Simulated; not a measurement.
## TaN (Fm-3m): in-plane stress against strain, fitted and tested on a withheld row

System: TaN (Fm-3m), 1 N and 1 Ta in the cell. From the study “TaN (Fm-3m) under biaxial strain in the (111) plane”.

Method: DFT PBEsol, scalar-relativistic, plane waves, PAW; PAW set soft_1. Settings shared by all rows: cutoff 420 eV, 16×16×16 k-mesh. Spin-orbit coupling is left out, which can matter for the heavy elements here. The PAW files were made for PBE; the program adapts parts of them to the functional of the run, but their partial waves stay those of PBE, an approximation that was not tested in this session. Only the zone centre was solved, so an instability at another wavevector cannot show here.

Stress is positive in compression; energies are extrapolated to zero smearing, and E0 is that at rest; the edges not held and the atoms are relaxed in each cell; all runs use 16×16×16 k points and Methfessel-Paxton smearing of 0.2 eV.

The table, with one value held back:

```tsv
strain (%)	in-plane stress (GPa)
-4	13.08
-3	9.16
-2	5.77
-1	2.47
0	0.00
1	-2.65
2	?
3	-9.80
4	-13.85
```

**Question.** Choose a law, fit it, and give the withheld in-plane stress (strain = 2 %).

**Law.** Hooke's law makes the stress proportional to the strain at first, and higher-order elasticity bends the line, so a cubic is fitted; stress is positive in compression. In symbols, σ = c0 + c1 x + c2 x² + c3 x³, x in %, with in-plane stress in GPa.

**Fit.** Least squares on 8 rows gives c0 = -0.046888, c1 = -2.7692, c2 = -0.023023 and c3 = -0.038238.

```tsv
strain (%)	computed	fit	computed − fit
-4	13.08	13.109	-0.029
-3	9.16	9.086	0.074
-2	5.77	5.705	0.065
-1	2.47	2.738	-0.268
0	0.00	-0.047	0.047
1	-2.65	-2.877	0.227
3	-9.80	-9.594	-0.206
4	-13.85	-13.939	0.089
```

The slope at zero strain gives a biaxial modulus of −100 c1 = 277 GPa in the (111) plane.

**Prediction.** At strain = 2 % the law predicts -5.983 GPa. The computed value is -6.01 GPa, 0.027 below the prediction (0.4 % of it). The row lies between fitted rows, so this is an interpolation. The miss is smaller than the rms residual of the fit, 0.153.

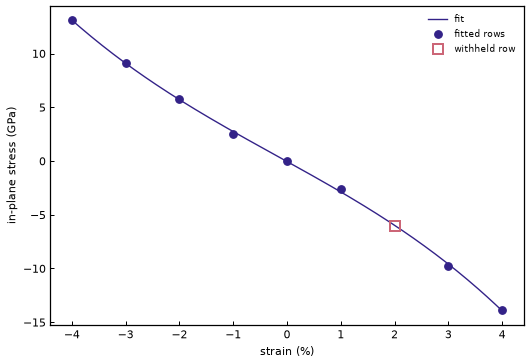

The rows, the fitted law and the withheld row.

Measured cost of this study's runs, whether or not they are used above (PBEsol, TaN, 2 atoms, k-mesh 16×16×16, cutoff 420 eV), all on 4 threads of Intel Xeon Platinum 8488C (Sapphire Rapids), shared host:

| run | runs | wall time |
| --- | --- | --- |
| cell relaxation | 10 | 1.5 to 11 s each |
| DFPT phonons | 9 | 6.2 to 17 s each |

[Logs are printed without paths, hosts, clocks, repeated set-up lines and the standing remarks that a program may print on its own settings, such as how far it seeks lower states.]

[Hosts, paths, dates, database ids (printed as entryN), source tags and the programs' standing remarks are cut or masked in the printed files.]
